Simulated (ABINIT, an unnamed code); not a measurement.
# Be3N2 (P6_3/mmc): one start, several treatments of the self-energy

Wanted: the gap of Be3N2 (P6_3/mmc) under several approximations, with cost.

Calculated with ABINIT 10.8.3; PBEsol and many-body steps on it, plane waves.

### 1. The starting structure

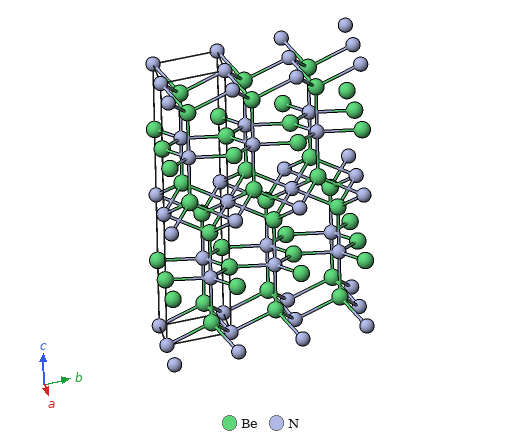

The cell as given, slightly off an axis (beryllium green, nitrogen light blue). 2×3×1 cells are drawn. Bonds to atoms that aren't drawn are left out. Some periodic images of atoms are drawn too.

The cell and positions are those that the Materials Project relaxed with its own functionals (PBE, PBE+U or r2SCAN), kept fixed.

### 2. Empty states on the mesh, 3×3×1 mesh, 247 bands

This step: ABINIT 10.8.3; DFT, PBEsol, plane waves, norm-conserving pseudopotentials.

The sums over transitions need many empty states on a uniform mesh; this step solves for them.

The input, run.abi:

```
acell 3*1.0 Angstrom
rprim 
  2.841679226310 0.000000000023 0.000000000000
  -1.420839613175 2.460966399380 0.000000000000
  0.000000000000 0.000000000000 9.746841010000
ntypat 2
znucl 4 7
natom 10
typat 1 1 1 1 1 1 2 2 2 2
xred 
  0.333333333333 0.666666666667 0.078485970000
  0.666666666667 0.333333333333 0.578485970000
  0.666666666667 0.333333333333 0.921514030000
  0.333333333333 0.666666666667 0.421514030000
  0.000000000000 0.000000000000 0.250000000000
  0.000000000000 0.000000000000 0.750000000000
  0.000000000000 0.000000000000 0.000000000000
  0.000000000000 0.000000000000 0.500000000000
  0.333333333333 0.666666666667 0.250000000000
  0.666666666667 0.333333333333 0.750000000000
pp_dirpath "pseudos"
pseudos "Be.upf, N.upf"
ecut 38
ngkpt 3 3 1
nshiftk 1
shiftk 0 0 0
kptopt 1
chksymbreak 0
iscf -2
irdden 1
istwfk *1
nband 247
nbdbuf 22
tolwfr 1e-09
nstep 60
prtvol 0
indata_prefix "in"
outdata_prefix "out"
tmpdata_prefix "tmp"
```

Command:

```
$ OMP_NUM_THREADS=1 mpirun -n 4 abinit run.abi > log
```

Numbers of over 12 decimals in the logs are rounded to 6 here.

The program printed:

```text
.Version 10.8.3 of ABINIT. v10.8.2 released Aug 2026.

 Symmetries : space group P6_3/m m c (#194); Bravais hP (primitive hexag.)
[... echo of the input left out ...]
== DATASET  1 ==================================================================
-   mpi_nproc: 4, omp_nthreads: 1 (-1 if OMP is not activated)
-    --> not optimal distribution: autoparal keyword recommended in input file <--

--- !DatasetInfo
iteration_state: {dtset: 1, }
dimensions: {natom: 10, nkpt: 3, mband: 247, nsppol: 1, nspinor: 1, nspden: 1, mpw: 5169, }
cutoff_energies: {ecut:  38.0, pawecutdg:  -1.0, }
[...]
4.08115    4.10535    4.10535    4.11637    4.13646    4.13646    4.15431    4.15431
   4.18794    4.18794    4.21944    4.23318    4.23318    4.27045    4.27054    4.28392
   4.28410    4.28899    4.29836    4.29846    4.30062    4.30286    4.34596
 prteigrs : prtvol=0 or 1, do not print more k-points.

== END DATASET(S) ==============================================================
================================================================================

 -outvars: echo values of variables after computation  --------
            nband         247
             nkpt           3
          spgroup         194
 [... the other variables as echoed above ...]

 Calculation completed.
```

Wall time 100 s (4 MPI ranks of Intel Xeon Platinum 8375C at 2.90GHz (Ice Lake), shared host); peak memory 0.43 GiB.

Numbers from this step:

```yaml
gap: 4.575 eV
k_of_the_valence_top: 0, 0, 0
k_of_the_conduction_bottom: 0.3333, 0, 0
least_direct_gap: 5.649 eV
k_points_computed: 3
lowest_point_of_the_top_converged_band_above_the_valence_top: 105.3404 eV
```

On this mesh the gap is 4.575 eV.

The density comes from a self-consistent run that is not shown.

### 3. Screening, 3×3×1 mesh, 104 bands, screening to 141.5 eV

The RPA dielectric matrix is built and inverted for each q.

This step: RPA screening on PBEsol, plane waves, norm-conserving pseudopotentials.

run.abi: that of step 2 with these lines changed.

```diff
@@ -28,10 +28,11 @@
 chksymbreak 0
-iscf -2
-irdden 1
 istwfk *1
-nband 247
-nbdbuf 22
-tolwfr 1e-09
-nstep 60
-prtvol 0
+occopt 1
+irdwfk 1
+optdriver 3
+nband 104
+ecuteps 5.2
+inclvkb 2
+awtr 1
+symchi 1
 indata_prefix "in"
```

The program printed:

```text
.Version 10.8.3 of ABINIT. v10.8.2 released Aug 2026.

 Symmetries : space group P6_3/m m c (#194); Bravais hP (primitive hexag.)
[... echo of the input left out ...]
== DATASET  1 ==================================================================
-   mpi_nproc: 4, omp_nthreads: 1 (-1 if OMP is not activated)

--- !DatasetInfo
iteration_state: {dtset: 1, }
dimensions: {natom: 10, nkpt: 3, mband: 104, nsppol: 1, nspinor: 1, nspden: 1, mpw: 5169, }
cutoff_energies: {ecut:  38.0, pawecutdg:  -1.0, }
electrons: {nelect:   4.40000000E+01, charge:   0.00000000E+00, occopt:   1.00000000E+00, tsmear:   1.00000000E-02, }

 SCREENING: Calculation of the susceptibility and dielectric matrices

 Based on a program developped by R.W. Godby, V. Olevano, G. Onida, and L. Reining.
 Incorporated in ABINIT by V. Olevano, G.-M. Rignanese, and M. Torrent.
.Using double precision arithmetic ; gwpc =  8

[... cell and pseudopotentials left out ...]
--------------------------------------------------------------------------------

 ==== K-mesh for the wavefunctions ====
 Number of points in the irreducible wedge :     3
[... list of points left out ...]
 Together with 24 symmetry operations and time-reversal symmetry
 yields     9 points in the full Brillouin Zone.

 ==== Q-mesh for the screening function ====
 Number of points in the irreducible wedge :     3
[... list of points left out ...]
 Together with 24 symmetry operations and time-reversal symmetry
 yields     9 points in the full Brillouin Zone.

 setmesh: FFT mesh size selected  =    18x   18x   72
          total number of points  =        23328

 vcoul_init : cutoff-mode = AUXILIARY_FUNCTION
 q-points for optical limit:   1
     1)      0.000010    0.000020    0.000030

- screening: taking advantage of time-reversal symmetry
- Maximum band index for partially occupied states nbvw = 22
- Remaining bands to be divided among processors   nbcw = 82
- Number of bands treated by each node ~20

 Number of electrons calculated from density =   44.0000; Expected =   44.0000
 average of density, n =  0.095656
 r_s =    1.3564
 omega_plasma =   29.8340 [eV]

 calculating chi0 at frequencies [eV] :
  1    0.000000E+00    0.000000E+00
  2    0.000000E+00    2.983399E+01

--------------------------------------------------------------------------------
  q-point number  1        q = ( 0.000000, 0.000000, 0.000000) [r.l.u.]
--------------------------------------------------------------------------------
[... chi0 elements left out ...]
 For q-point:  0.000010 0.000020 0.000030
  dielectric constant =   5.1131
  dielectric constant without local fields =   5.5492

  Average fulfillment of the sum rule on Im[epsilon] for q-point    1 :     65.96  [%]
[... wings left out ...]
  q-point number  2        q = ( 0.333333, 0.000000, 0.000000) [r.l.u.]
--------------------------------------------------------------------------------
[... chi0 elements left out ...]
  Average fulfillment of the sum rule on Im[epsilon] for q-point    2 :     63.01  [%]

 [... 1 further q-points ...]
```

Wall time 18 s (4 MPI ranks); peak memory 0.66 GiB.

Numbers from this step:

```yaml
eps_infinity_with_local_fields_on_this_mesh_along_the_program_s_q_direction: 5.113
the_same_without_local_fields: 5.549
plasma_frequency: 29.83 eV
plane_waves_in_the_screening_matrix: 265
```

Local fields lower ε∞ by 8 %. On a Γ-centred mesh this coarse the value itself is usually too large, while a short band sum pulls it down.

### 4. G0W0, Godby-Needs plasmon pole

The self-energy is evaluated for the states that the input lists, and the levels follow from it, in one-shot runs by the linearised quasiparticle equation.

This step: G0W0 on PBEsol, plane waves, norm-conserving pseudopotentials.

run.abi: that of step 3 with these lines changed.

```diff
@@ -31,8 +31,17 @@
 irdwfk 1
-optdriver 3
+optdriver 4
 nband 104
+gwcalctyp 0
+ecutsigx 38
+symsigma 1
+nkptgw 2
+kptgw 
+  0.0000000000 0.0000000000 0.0000000000
+  0.3333333333 0.0000000000 0.0000000000
+bdgw 
+  21 24
+  21 24
 ecuteps 5.2
-inclvkb 2
-awtr 1
-symchi 1
+irdscr 1
+ppmodel 1
 indata_prefix "in"
```

The program printed:

```text
.Version 10.8.3 of ABINIT. v10.8.2 released Aug 2026.

 Symmetries : space group P6_3/m m c (#194); Bravais hP (primitive hexag.)
[... echo of the input left out ...]
== DATASET  1 ==================================================================
-   mpi_nproc: 4, omp_nthreads: 1 (-1 if OMP is not activated)

--- !DatasetInfo
iteration_state: {dtset: 1, }
dimensions: {natom: 10, nkpt: 3, mband: 104, nsppol: 1, nspinor: 1, nspden: 1, mpw: 5169, }
cutoff_energies: {ecut:  38.0, pawecutdg:  -1.0, }
electrons: {nelect:   4.40000000E+01, charge:   0.00000000E+00, occopt:   1.00000000E+00, tsmear:   1.00000000E-02, }

 SIGMA: Calculation of the GW corrections

 Based on a program developped by R.W. Godby, V. Olevano, G. Onida, and L. Reining.
 Incorporated in ABINIT by V. Olevano, G.-M. Rignanese, and M. Torrent.
.Using double precision arithmetic ; gwpc =  8

[... cell and pseudopotentials left out ...]
--------------------------------------------------------------------------------

 ==== K-mesh for the wavefunctions ====
 Number of points in the irreducible wedge :     3
[... list of points left out ...]
 Together with 24 symmetry operations and time-reversal symmetry
 yields     9 points in the full Brillouin Zone.

 ==== Q-mesh for screening function ====
 Number of points in the irreducible wedge :     3
[... list of points left out ...]
 Together with 24 symmetry operations and time-reversal symmetry
 yields     9 points in the full Brillouin Zone.

 vcoul_init : cutoff-mode = AUXILIARY_FUNCTION
 q-points for optical limit:   1
     1)      0.000010    0.000020    0.000030
 setmesh: FFT mesh size selected  =    25x   25x  108
          total number of points  =        67500

 Number of electrons calculated from density =   44.0000; Expected =   44.0000
 average of density, n =  0.095656
 r_s =    1.3564
 omega_plasma =   29.8340 [eV]

 === KS Band Gaps ===
  >>>> For spin  1
   Minimum direct gap =   5.6488 [eV], located at k-point      :   0.3333  0.0000  0.0000
   Fundamental gap    =   4.5748 [eV], Top of valence bands at :   0.0000  0.0000  0.0000
                                       Bottom of conduction at :   0.3333  0.0000  0.0000
 SIGMA fundamental parameters:
 PLASMON POLE MODEL  1
 number of plane-waves for SigmaX                 5169
 number of plane-waves for SigmaC and W            265
 number of plane-waves for wavefunctions          5169
 number of bands                                   104
 number of independent spin polarizations            1
 number of spinorial components                      1
 number of k-points in IBZ                           3
 number of q-points in IBZ                           3
 number of symmetry operations                      24
 number of k-points in BZ                            9
 number of q-points in BZ                            9
 number of frequencies for dSigma/dE                 9
 frequency step for dSigma/dE [eV]                0.25
 number of omega for Sigma on real axis              0
 max omega for Sigma on real axis  [eV]           0.00
 zcut for avoiding poles [eV]                     0.10

 EPSILON^-1 parameters (SCR file):
 dimension of the eps^-1 matrix on file            265
 dimension of the eps^-1 matrix used               265
 number of plane-waves for wavefunctions          5169
 number of bands                                   104
 number of q-points in IBZ                           3
 number of frequencies                               2
 number of real frequencies                          1
 number of imag frequencies                          1

 matrix elements of self-energy operator (all in [eV])

 Perturbative Calculation

--- !SelfEnergy_ee
iteration_state: {dtset: 1, }
kpoint     : [   0.000,    0.000,    0.000, ]
spin       : 1
KS_gap     :    6.089
QP_gap     :    7.649
Delta_QP_KS:    1.560
data: !SigmaeeData |
     Band     E0 <VxcDFT>   SigX SigC(E0)      Z dSigC/dE  Sig(E)    E-E0       E
       21   5.713 -17.596 -21.913   3.785   0.807  -0.239 -18.025  -0.429   5.285
       22   5.713 -17.596 -21.913   3.785   0.807  -0.239 -18.025  -0.429   5.285
       23  11.803 -13.756  -7.988  -4.393   0.822  -0.216 -12.625   1.131  12.934
       24  12.792 -14.083  -7.729  -4.701   0.818  -0.222 -12.731   1.352  14.144

--- !SelfEnergy_ee
iteration_state: {dtset: 1, }
kpoint     : [   0.333,    0.000,    0.000, ]
spin       : 1
KS_gap     :    5.649
QP_gap     :    7.273
Delta_QP_KS:    1.624
data: !SigmaeeData |
     Band     E0 <VxcDFT>   SigX SigC(E0)      Z dSigC/dE  Sig(E)    E-E0       E
       21   4.383 -16.476 -20.583   3.529   0.806  -0.240 -16.942  -0.466   3.917
       22   4.639 -16.964 -21.515   3.873   0.806  -0.241 -17.510  -0.546   4.093
       23  10.288 -11.928  -6.601  -4.040   0.838  -0.194 -10.850   1.078  11.366
       24  11.621 -12.067  -6.489  -4.193   0.836  -0.196 -10.909   1.158  12.780

== END DATASET(S) ==============================================================
================================================================================

 -outvars: echo values of variables after computation  --------
           etotal      0.0000000000E+00
            nband         104
             nkpt           3
          spgroup         194
 [... the other variables as echoed above ...]

 Calculation completed.
```

Elapsed: 10 s, on 4 MPI ranks; peak memory 0.58 GiB.

Numbers from this step:

```yaml
g0w0_gap_on_the_points_computed: 6.081 eV
starting_gap_on_the_mesh: 4.575 eV
k_of_the_valence_top: 0, 0, 0
k_of_the_conduction_bottom: 0.3333, 0, 0
z_at_the_valence_top: 0.807
z_at_the_conduction_bottom: 0.838
least_direct_g0w0_gap_on_the_computed_points: 7.273 eV
```

The gap on the mesh goes from 4.58 eV to 6.08 eV, a correction of +1.51 eV.

### 5. G0W0, von der Linden-Horsch plasmon pole

run.abi: that of step 4 with these lines changed.

```diff
@@ -45,3 +45,3 @@
 irdscr 1
-ppmodel 1
+ppmodel 3
 indata_prefix "in"
```

The program printed:

```text
.Version 10.8.3 of ABINIT. v10.8.2 released Aug 2026.

 Symmetries : space group P6_3/m m c (#194); Bravais hP (primitive hexag.)
[... echo of the input left out ...]
== DATASET  1 ==================================================================
-   mpi_nproc: 4, omp_nthreads: 1 (-1 if OMP is not activated)

--- !DatasetInfo
iteration_state: {dtset: 1, }
dimensions: {natom: 10, nkpt: 3, mband: 104, nsppol: 1, nspinor: 1, nspden: 1, mpw: 5169, }
cutoff_energies: {ecut:  38.0, pawecutdg:  -1.0, }
electrons: {nelect:   4.40000000E+01, charge:   0.00000000E+00, occopt:   1.00000000E+00, tsmear:   1.00000000E-02, }

 SIGMA: Calculation of the GW corrections

 Based on a program developped by R.W. Godby, V. Olevano, G. Onida, and L. Reining.
 Incorporated in ABINIT by V. Olevano, G.-M. Rignanese, and M. Torrent.
.Using double precision arithmetic ; gwpc =  8

[... cell and pseudopotentials left out ...]
--------------------------------------------------------------------------------

 ==== K-mesh for the wavefunctions ====
 Number of points in the irreducible wedge :     3
[... list of points left out ...]
 Together with 24 symmetry operations and time-reversal symmetry
 yields     9 points in the full Brillouin Zone.

 ==== Q-mesh for screening function ====
 Number of points in the irreducible wedge :     3
[... list of points left out ...]
 Together with 24 symmetry operations and time-reversal symmetry
 yields     9 points in the full Brillouin Zone.

 vcoul_init : cutoff-mode = AUXILIARY_FUNCTION
 q-points for optical limit:   1
     1)      0.000010    0.000020    0.000030
 setmesh: FFT mesh size selected  =    25x   25x  108
          total number of points  =        67500

 Number of electrons calculated from density =   44.0000; Expected =   44.0000
[...]
number of omega for Sigma on real axis              0
 max omega for Sigma on real axis  [eV]           0.00
 zcut for avoiding poles [eV]                     0.10

 EPSILON^-1 parameters (SCR file):
 dimension of the eps^-1 matrix on file            265
 dimension of the eps^-1 matrix used               265
 number of plane-waves for wavefunctions          5169
 number of bands                                   104
 number of q-points in IBZ                           3
 number of frequencies                               2
 number of real frequencies                          1
 number of imag frequencies                          1

 matrix elements of self-energy operator (all in [eV])

 Perturbative Calculation

--- !SelfEnergy_ee
iteration_state: {dtset: 1, }
kpoint     : [   0.000,    0.000,    0.000, ]
spin       : 1
KS_gap     :    6.089
QP_gap     :    7.723
Delta_QP_KS:    1.634
data: !SigmaeeData |
     Band     E0 <VxcDFT>   SigX SigC(E0)      Z dSigC/dE  Sig(E)    E-E0       E
       21   5.713 -17.596 -21.913   3.628   0.850  -0.177 -18.182  -0.585   5.128
       22   5.713 -17.596 -21.913   3.628   0.850  -0.177 -18.182  -0.585   5.128
       23  11.803 -13.756  -7.988  -4.555   0.865  -0.157 -12.707   1.049  12.852
[...]
--- !SelfEnergy_ee
iteration_state: {dtset: 1, }
kpoint     : [   0.333,    0.000,    0.000, ]
spin       : 1
KS_gap     :    5.649
QP_gap     :    7.292
Delta_QP_KS:    1.643
data: !SigmaeeData |
     Band     E0 <VxcDFT>   SigX SigC(E0)      Z dSigC/dE  Sig(E)    E-E0       E
[...]
23  10.288 -11.928  -6.601  -4.308   0.875  -0.142 -11.037   0.892  11.180
       24  11.621 -12.067  -6.489  -4.439   0.875  -0.143 -11.070   0.997  12.618

== END DATASET(S) ==============================================================
================================================================================

 -outvars: echo values of variables after computation  --------
           etotal      0.0000000000E+00
            nband         104
             nkpt           3
          spgroup         194
 [... the other variables as echoed above ...]

 Calculation completed.
```

It took 7 s on 4 MPI ranks; peak memory 0.57 GiB; 27 s of CPU time.

Numbers from this step:

```yaml
g0w0_gap_on_the_points_computed: 6.052 eV
starting_gap_on_the_mesh: 4.575 eV
k_of_the_valence_top: 0, 0, 0
k_of_the_conduction_bottom: 0.3333, 0, 0
z_at_the_valence_top: 0.85
z_at_the_conduction_bottom: 0.875
least_direct_g0w0_gap_on_the_computed_points: 7.292 eV
```

Against G0W0 in ABINIT (3×3×1 mesh, 104 bands, screening to 141.5 eV, Godby-Needs plasmon pole), the gap moves by −0.029 eV.

### 6. G0W0, Engel-Farid plasmon pole

run.abi: that of step 5 with these lines changed.

```diff
@@ -45,3 +45,3 @@
 irdscr 1
-ppmodel 3
+ppmodel 4
 indata_prefix "in"
```

The program printed:

```text
.Version 10.8.3 of ABINIT. v10.8.2 released Aug 2026.

 Symmetries : space group P6_3/m m c (#194); Bravais hP (primitive hexag.)
[... echo of the input left out ...]
== DATASET  1 ==================================================================
-   mpi_nproc: 4, omp_nthreads: 1 (-1 if OMP is not activated)

--- !DatasetInfo
iteration_state: {dtset: 1, }
dimensions: {natom: 10, nkpt: 3, mband: 104, nsppol: 1, nspinor: 1, nspden: 1, mpw: 5169, }
cutoff_energies: {ecut:  38.0, pawecutdg:  -1.0, }
[...]
Band     E0 <VxcDFT>   SigX SigC(E0)      Z dSigC/dE  Sig(E)    E-E0       E
[...]
23  10.288 -11.928  -6.601  -4.176   0.852  -0.173 -10.948   0.981  11.269
       24  11.621 -12.067  -6.489  -4.315   0.851  -0.175 -10.992   1.075  12.697

== END DATASET(S) ==============================================================
================================================================================

 -outvars: echo values of variables after computation  --------
           etotal      0.0000000000E+00
            nband         104
             nkpt           3
          spgroup         194
 [... the other variables as echoed above ...]

 Calculation completed.
```

It took 7.6 s on 4 MPI ranks; peak memory 0.58 GiB.

This step gave:

- G0W0 gap on the points computed: 6.089 eV
- starting gap on the mesh: 4.575 eV
- k of the valence top: 0, 0, 0
- k of the conduction bottom: 0.3333, 0, 0
- least direct G0W0 gap on the computed points: 7.307 eV

Against G0W0 in ABINIT (3×3×1 mesh, 104 bands, screening to 141.5 eV, Godby-Needs plasmon pole), the gap moves by +0.008 eV.

(Continued in part 2 of 2.)

[Paths, hosts, dates, memory and timing lines, banners, echoed tables and standing remarks are left out of the program output.]

[Logs are printed without paths, hosts, clocks, repeated set-up lines and the standing remarks that a program may print on its own settings, such as how far it seeks lower states.]

[Runs of the session that timed out or met a known fault of the program may be left out.]

[Hosts, paths, dates, database ids (printed as entryN), source tags and the programs' standing remarks are cut or masked in the printed files.]

[G0W0 gaps are taken among the corrected bands and points alone; a level outside them can change the order at an edge.]

[Where the unnamed code stands beside ABINIT at settings called matched, ABINIT's density can come from a denser mesh and the files from another edition; pairs whose starting gaps differed by over 0.03 eV were left out, so agreement reads better than it is.]
